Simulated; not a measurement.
# Single-point calculation of Sr$_{2}$MoO$_{4}$ (part 1 of 2)

System: Sr$_{2}$MoO$_{4}$ (I4/mmm, 14 atoms in the cell).
Method: DFT PBE+U, scalar-relativistic, plane waves, PAW, Ueff = 4.4 eV on Mo d, spin-polarised.

The structure derives from a Materials Project entry. Figures and captions count atoms from 1; the log counts them from 0 in places.

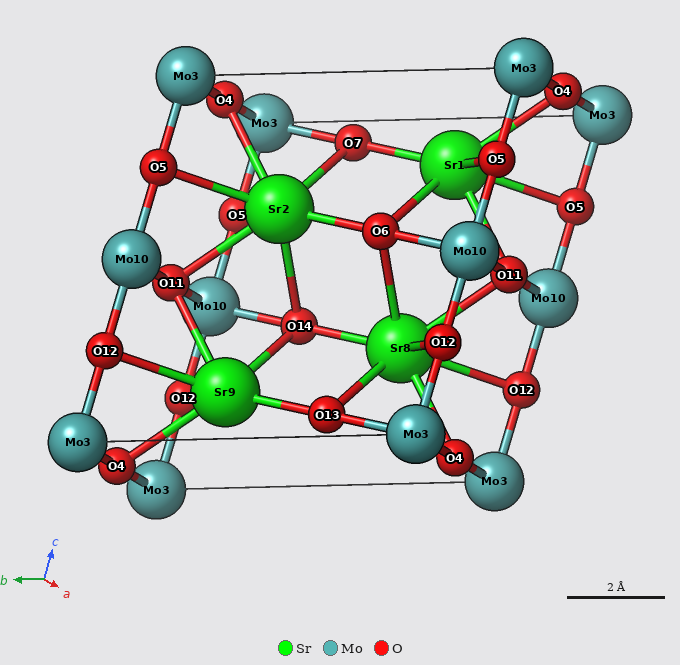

Fig. 1: The structure as given in the input (ball-and-stick view of the reduced cell, seen at an oblique angle; atoms are numbered from 1 in the order of the input).

Summary:

- outcome: converged
- space group (tolerance 0.01 Å): I4/mmm (139)
- electrons treated: 116
- free energy: −28634.5964 eV
- Fermi energy: 10.561 eV
- gap on the k-point mesh: none (metallic)
- net moment of the cell: 0.00 μB
- integrated absolute moment: 4.09 μB
- pressure: −0.37 GPa
- largest force (length of the vector): 0.112 eV/Å
- hardware: 4 threads of Intel Xeon (Sapphire Rapids), 32 GiB of memory available, shared host
- wall time: 34 s (CPU time 2.2 min)
- peak memory: 1.7 GiB

Notes:

The electronic state found may not be the lowest one. Warnings of the run: a screening estimate came out negative during mixing.

Input:
```yaml
crystal:
  lattice:
    - [-1.9932377668, 1.9932377668, 6.4680258694]
    - [-1.9932377668, -1.9932377668, 6.4680258694]
    - [7.9729510672, 0.0, 0.0]
  atoms:
    - { symbol: Sr, position: [0.3504375529, 0.3504375529, 0.1752187765] }
    - { symbol: Sr, position: [0.6495624471, 0.6495624471, 0.3247812235] }
    - { symbol: Mo, position: [0.0, 0.0, 0.0], spin: 2.0 }
    - { symbol: O, position: [0.5, -0.5, 0.0] }
    - { symbol: O, position: [0.0, 0.0, 0.25] }
    - { symbol: O, position: [0.8363344544, 0.8363344544, 0.4181672272] }
    - { symbol: O, position: [0.1636655456, 0.1636655456, 0.0818327728] }
    - { symbol: Sr, position: [0.3504375529, 0.3504375529, 0.6752187765] }
    - { symbol: Sr, position: [0.6495624471, 0.6495624471, 0.8247812235] }
    - { symbol: Mo, position: [0.0, 0.0, 0.5], spin: -2.0 }
    - { symbol: O, position: [0.5, -0.5, 0.5] }
    - { symbol: O, position: [0.0, 0.0, 0.75] }
    - { symbol: O, position: [0.8363344544, 0.8363344544, 0.9181672272] }
    - { symbol: O, position: [0.1636655456, 0.1636655456, 0.5818327728] }
basis:
  ecutwfc: 420
  ecutrho_ratio: 4
kpoints:
  mp_grid: { grid: [6, 6, 4] }
hamiltonian:
  xc: pbe
  hubbard: { sites: [{ species: Mo, l: d, u_eff: 4.4 }] }
scf:
  occupations: { method: gaussian, width: 0.05 }
  lower_state_search: "off"
output:
  forces: true
  stress: true
  eigenvalues: true
  populations: true
  hubbard: { sites: [{ species: Mo, l: d }] }
magnetization:
  spin_polarized: true
checkpoint:
  read: start.run
  write: ck
  compress: false
  write_wavefunctions: false
  write_every: 100000
```

Command:
```bash
dft run input.yaml --threads 4 --pin off --max-ram 10240MiB --backend cpu --events-out ev --progress --plain --runs-dir out
```

The program's output:
```
Sr: projections on atomic orbitals take those of the free atom [Ar 3d10] 4s2 4p6 5s2, of charge +0.00 (hamiltonian.pseudopotentials.projection_atoms); the dataset's partial waves leave at most 2.8e-6 of an orbital's norm unspanned inside its sphere
Mo: projections on atomic orbitals take those of the free atom [Ar 3d10] 4s2 4p6 4d5 5s1, of charge +0.00 (hamiltonian.pseudopotentials.projection_atoms); the dataset's partial waves leave at most 6.0e-6 of an orbital's norm unspanned inside its sphere
O: projections on atomic orbitals take those of the free atom [He] 2s2 2p4, of charge +0.00 (hamiltonian.pseudopotentials.projection_atoms); the dataset's partial waves leave at most 1.9e-8 of an orbital's norm unspanned inside its sphere
Engine: dft, x86_64-unknown-linux-gnu
Pseudopotentials: kind: paw
Pseudopotential: Sr, paw, valence charge 10, recommended cutoff 420 eV (normal), Sr.paw
Pseudopotential: Mo, paw, valence charge 14, recommended cutoff 420 eV (normal), Mo.paw
Pseudopotential: O, paw, valence charge 6, recommended cutoff 420 eV (normal), O.paw
Functional definition: PBE
  parameter kappa = 0.804
  parameter beta = 0.06672455060314922
  exchange = pbe_x(kappa = kappa, mu = beta*pi^2/3)
  correlation = pbe_c(beta = beta)
Crystal: 14 atoms, lattice volume = 205.580 Å³
Basis set: ecut = 420 eV, 4005 PW (Γ), exchange–correlation on 96×96×108 points (8 copies of the dense FFT grid, shifted against one another)
Bands: 74, of which v1, the nominal top of the filled ones, is band 58 counted from 1 (57 counted from 0)
Symmetry: 4 space group operations
Space group: C2/m (ITA 12), of the structure as read, at distance tolerance 5.9e-5 Å
Magnetic group: BNS 12.63 (UNI 70), of the structure as read, at distance tolerance 5.9e-5 Å
k-points: 47 of 144
Non-local potential: Sr, projectors of the file, l = 0: 3, l = 1: 2, l = 2: 2
Non-local potential: Mo, projectors of the file, l = 0: 3, l = 1: 2, l = 2: 2, l = 3: 1
Non-local potential: O, projectors of the file, l = 0: 2, l = 1: 2, l = 2: 1
PAW form: soft (Blöchl's): semilocal exchange-correlation on the pseudo side does not see the compensation charge
PAW one-centre angular grid: Sr, 110 points (default); XC on 64 Gauss nodes
PAW one-centre angular grid: Mo, 590 points (default); XC on 64 Gauss nodes
PAW one-centre angular grid: O, 110 points (default); XC on 64 Gauss nodes
Initial density: read from a saved state, or passed on in memory by an earlier SCF of this step, an earlier step, the calling program or the single point that the run made first
Stability of the state it starts from, as read at its close in the collinear treatment: not read negative (a value of 1 − χ₀K of 0.017, by a stability probe under the symmetry group of the SCF that read it); its run was given moments
Starting moments: Σ|m| = 4 μB on 2 of 14 sites; this step starts from the density that it was given
Initial wavefunctions: pseudopotential atomic-orbital guess
Functional: x = pbe(κ = 0.804, μ = 0.2195149727645171), c = pbe(β = 0.06672455060314922)
the translation (0, 0, 0.5) carries every atom to within crystal.symmetry.tolerance of an atom of its element with the starting moment reversed, but both spin channels are solved: the run starts from a saved state that isn't shown to keep it, or this solve from the single point that its walk made first
iter 1 solved again at ethr=6.82e-6 eV; its pass at ethr=3.10e-3 eV (dr2=7.91e-3 eV) is discarded
SCF iter   1: F=—  HF=-28634.598061 eV  |F-HF|=—  |Δ(HF+E_count)|=         —  Δρ=1.16e-3 (↑1.16e-3 ↓1.16e-3)  dr2=6.67e-3  dr2_m=7.03e-4  M=0.000 μB ∫|m|=4.134 μB  β_m=0.30  ethr=6.82e-6  ⟨swp⟩=4.4  Hψ=51077  notcnv=0  defer=1
preconditioner: auto → Kerker (q_TF=auto, 2.480 Å⁻¹)  [metal: Δε(μ)=0.004 eV  Ē_g=13.740 eV  σ=0.050 eV  W_gap=0.04  n_scr=62 (ndim 8)  ℏωp=24.8 eV  f_vac=0.017  D(μ)=9.89/eV (n_scr^D=90)]
spin=Collinear: Kerker preconditioning applied to the charge; magnetization (m = ρ↑ − ρ↓) channel mixes plain (no charge-response kernel on spin).
SCF iter   2: F=—  HF=-28634.599941 eV  |F-HF|=—  |Δ(HF+E_count)|=   1.88e-3  Δρ=1.60e-3 (↑1.60e-3 ↓1.60e-3)  dr2=9.05e-3  dr2_m=1.87e-3  M=0.000 μB ∫|m|=4.138 μB  β_m=0.65  ethr=5.75e-6  ⟨swp⟩=1.4  Hψ=7053  notcnv=0
SCF iter   3: F=—  HF=-28634.613012 eV  |F-HF|=—  |Δ(HF+E_count)|=   1.31e-2  Δρ=3.16e-3 (↑3.16e-3 ↓3.16e-3)  dr2=3.20e-2  dr2_m=8.12e-3  M=-0.000 μB ∫|m|=4.154 μB  β_m=0.62  ethr=5.75e-6  ⟨swp⟩=2.0  Hψ=9445  notcnv=0  recentre
SCF iter   4: F=—  HF=-28634.596393 eV  |F-HF|=—  |Δ(HF+E_count)|=   1.66e-2  Δρ=5.46e-4 (↑5.46e-4 ↓5.45e-4)  dr2=1.26e-3  dr2_m=2.06e-4  M=-0.000 μB ∫|m|=4.118 μB  β_m=0.81  ethr=5.75e-6  ⟨swp⟩=2.0  Hψ=11931  notcnv=0
SCF iter   5: F=—  HF=-28634.596165 eV  |F-HF|=—  |Δ(HF+E_count)|=   2.28e-4  Δρ=2.41e-4 (↑2.37e-4 ↓2.41e-4)  dr2=2.90e-4  dr2_m=3.06e-5  M=0.000 μB ∫|m|=4.098 μB  β_m=0.90  ethr=1.09e-6  ⟨swp⟩=2.0  Hψ=10491  notcnv=0
SCF iter   6: F=—  HF=-28634.596133 eV  |F-HF|=—  |Δ(HF+E_count)|=   3.20e-5  Δρ=1.20e-4 (↑1.19e-4 ↓1.20e-4)  dr2=8.28e-5  dr2_m=7.51e-6  M=-0.000 μB ∫|m|=4.087 μB  β_m=0.86  ethr=2.50e-7  ⟨swp⟩=2.0  Hψ=11833  notcnv=0
SCF iter   7: F=—  HF=-28634.596460 eV  |F-HF|=—  |Δ(HF+E_count)|=   3.27e-4  Δρ=7.85e-5 (↑7.85e-5 ↓7.51e-5)  dr2=1.81e-5  dr2_m=5.20e-6  M=0.000 μB ∫|m|=4.084 μB  β_m=0.93  ethr=7.14e-8  ⟨swp⟩=2.0  Hψ=9812  notcnv=0
SCF iter   8: F=—  HF=-28634.596465 eV  |F-HF|=—  |Δ(HF+E_count)|=   5.55e-6  Δρ=9.39e-5 (↑9.39e-5 ↓9.26e-5)  dr2=2.51e-5  dr2_m=6.98e-6  M=-0.000 μB ∫|m|=4.082 μB  β_m=0.82  ethr=1.56e-8  ⟨swp⟩=2.0  Hψ=8273  notcnv=0
SCF iter   9: F=—  HF=-28634.596458 eV  |F-HF|=—  |Δ(HF+E_count)|=   7.32e-6  Δρ=8.40e-5 (↑8.40e-5 ↓7.69e-5)  dr2=1.69e-5  dr2_m=5.26e-6  M=0.000 μB ∫|m|=4.082 μB  β_m=0.58  ethr=1.56e-8  ⟨swp⟩=1.0  Hψ=6720  notcnv=0
SCF iter  10: F=—  HF=-28634.596444 eV  |F-HF|=—  |Δ(HF+E_count)|=   1.39e-5  Δρ=5.08e-5 (↑5.08e-5 ↓3.93e-5)  dr2=4.35e-6  dr2_m=1.67e-6  M=0.000 μB ∫|m|=4.084 μB  β_m=0.44  ethr=1.46e-8  ⟨swp⟩=2.0  Hψ=8363  notcnv=0
SCF iter  11: F=—  HF=-28634.596463 eV  |F-HF|=—  |Δ(HF+E_count)|=   1.89e-5  Δρ=9.88e-5 (↑8.81e-5 ↓9.88e-5)  dr2=2.07e-5  dr2_m=7.10e-6  M=-0.000 μB ∫|m|=4.081 μB  β_m=0.30  ethr=3.75e-9  ⟨swp⟩=2.0  Hψ=12208  notcnv=0  recentre
SCF iter  12: F=—  HF=-28634.596440 eV  |F-HF|=—  |Δ(HF+E_count)|=   2.31e-5  Δρ=2.84e-5 (↑2.84e-5 ↓9.13e-6)  dr2=1.39e-6  dr2_m=4.48e-7  M=0.000 μB ∫|m|=4.086 μB  β_m=0.65  ethr=3.75e-9  ⟨swp⟩=2.5  Hψ=12363  notcnv=0
SCF iter  13: F=—  HF=-28634.596441 eV  |F-HF|=—  |Δ(HF+E_count)|=   1.08e-6  Δρ=3.85e-5 (↑3.85e-5 ↓7.74e-6)  dr2=2.33e-6  dr2_m=7.58e-7  M=0.000 μB ∫|m|=4.086 μB  β_m=0.82  ethr=1.20e-9  ⟨swp⟩=1.0  Hψ=6660  notcnv=0
SCF iter  14: F=—  HF=-28634.596440 eV  |F-HF|=—  |Δ(HF+E_count)|=   6.47e-7  Δρ=3.38e-5 (↑3.38e-5 ↓8.18e-6)  dr2=1.93e-6  dr2_m=5.88e-7  M=0.000 μB ∫|m|=4.086 μB  β_m=0.91  ethr=1.20e-9  ⟨swp⟩=1.0  Hψ=6745  notcnv=0  defer=1
SCF iter  15: F=—  HF=-28634.596439 eV  |F-HF|=—  |Δ(HF+E_count)|=   1.80e-6  Δρ=1.22e-5 (↑6.18e-6 ↓1.22e-5)  dr2=5.49e-7  dr2_m=7.65e-8  M=0.000 μB ∫|m|=4.087 μB  β_m=0.96  ethr=1.20e-9  ⟨swp⟩=2.0  Hψ=12002  notcnv=0  defer=1
iter 16 did not close the SCF: its close was put off for a magnetic moment that had not settled (scf_convergence_deferred on its scf_iter line)
SCF iter  16: F=-28634.596438 eV  HF=-28634.596438 eV  |F-HF|=4.04e-8  |Δ(HF+E_count)|=   1.22e-7  Δρ=3.61e-6 (↑3.56e-6 ↓3.61e-6)  dr2=8.54e-8  dr2_m=7.28e-9  M=-0.000 μB ∫|m|=4.087 μB  β_m=0.98  ethr=8.62e-11  ⟨swp⟩=6.9  Hψ=30015  notcnv=0
iter 17 met the thresholds in force, and the SCF goes on: an eigenvalue changes by 0.52 meV, over its tolerance of 0.50 meV (output.eigenvalues, Limitations)
SCF iter  17: F=-28634.596438 eV  HF=-28634.596438 eV  |F-HF|=3.22e-9  |Δ(HF+E_count)|=   1.48e-8  Δρ=3.21e-6 (↑3.21e-6 ↓2.18e-6)  dr2=3.46e-8  dr2_m=6.28e-9  M=0.000 μB ∫|m|=4.087 μB  β_m=0.99  ethr=7.36e-11  ⟨swp⟩=2.0  Hψ=22542  notcnv=0
SCF iter  18: F=-28634.596438 eV  HF=-28634.596438 eV  |F-HF|=7.35e-9  |Δ(HF+E_count)|=   1.43e-8  Δρ=2.78e-6 (↑2.78e-6 ↓2.05e-6)  dr2=2.74e-8  dr2_m=3.54e-9  M=-0.000 μB ∫|m|=4.087 μB  ethr=2.99e-11  ⟨swp⟩=1.6  Hψ=20151  notcnv=0
SCF 1 converged in 18 iterations: F = -28634.596438 eV  dr2 = 2.74e-8
  greatest PAW one-centre occupation: 0.998 electrons in one spin orbital (limit 2), on the Mo atom at site 2 (counted from 0), in its partial waves of l = 0
```

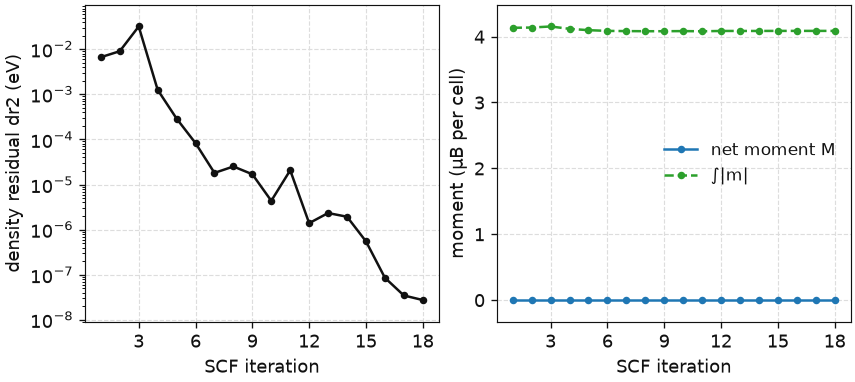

Fig. 2: Convergence of the self-consistent field: density residual dr2 and magnetic moment against the SCF iteration. The residual falls unevenly and jumps up by a factor of two or more 2 times on the way down. The net moment stays at 0.0 μB per cell.

```
No search for a lower state was made along the close's negative reading: the deck asks for none (scf.lower_state_search: off) (following: asked_to_warn; scf.lower_state_search in the input reference).
SCF converged after 18 iterations
an eigenvalue changed by more than its tolerance at an iteration that met the thresholds in force, so the SCF went on 1 time: the last check found none over its tolerance
Magnetization: -0.0000 μB (58.0000 up, 58.0000 down)
Absolute magnetization: 4.0921 μB (∫|ρ↑−ρ↓|, with the PAW one-centre terms)
Spin contamination: 1.8322 ħ² per cell (⟨S²⟩ above its minimum at these occupations)
Per-site moments (μB) at R_I (Å): [(0.0006062557139976402, 0.996638094289337), (-0.0006065032054483327, 0.9966380942893366), (1.05946824070112, 0.822210578805), (-0.058653358287584695, 0.822210578805), (1.6267554971167606e-6, 0.822210578805), (-0.023311416802366414, 0.8733392108679687), (0.02330876579053131, 0.8733392108679687), (-0.0006065032054484773, 0.996638094289337), (0.000606255713997566, 0.9966380942893366), (-1.059474413074496, 0.822210578805), (0.05864298398934894, 0.822210578805), (1.626755496992351e-6, 0.822210578805), (0.023308765790531528, 0.8733392108679687), (-0.02331141680236624, 0.8733392108679687)]
Free energy (F): -28634.596438 eV
Harris-Foulkes:  -28634.596438 eV  (|F-HF|=7.35e-9)
Internal energy: -28634.587487 eV  (E = F + TS)
E sigma→0 (E₀):  -28634.591963 eV
Entropy (-TS):   -0.008952 eV (-0.639 meV/atom)
Fermi energy:    10.561255 eV
--- Per-component energies (eV) ---
  E_band       = -587.585206
  E_kinetic    = 3264.523169
  E_local      = -8132.613225  (includes V_loc(G=0)·N_el)
  E_nonlocal   = 1474.833397
  E_hartree    = 2703.740511
  E_xc         = -1655.417519
  E_vxc        = -1865.666769  (∫ρ·V_xc dr)
  E_hubbard    = 7.828460  (on-site DFT+U / exact-exchange correction)
  E_vhub       = -3.230462  (the Hubbard potential's part of the band-sum identity)
  E_paw        = -18443.560899  (= ΣΔE_a)
  E_vpaw       = -732.932897  (= ΣTr[D̂ρ^β])
  E_aug_tail   = 0.019676  (compensation charges beyond the density's cutoff)
  E_ewald      = -7853.941057
  E_smearing   = -0.008952  (= −TS)
  E_closure    = -0.000000  (closes the sum)
  Σ components = -28634.596438   (vs F -28634.596438, Δ=0.00e0)
```
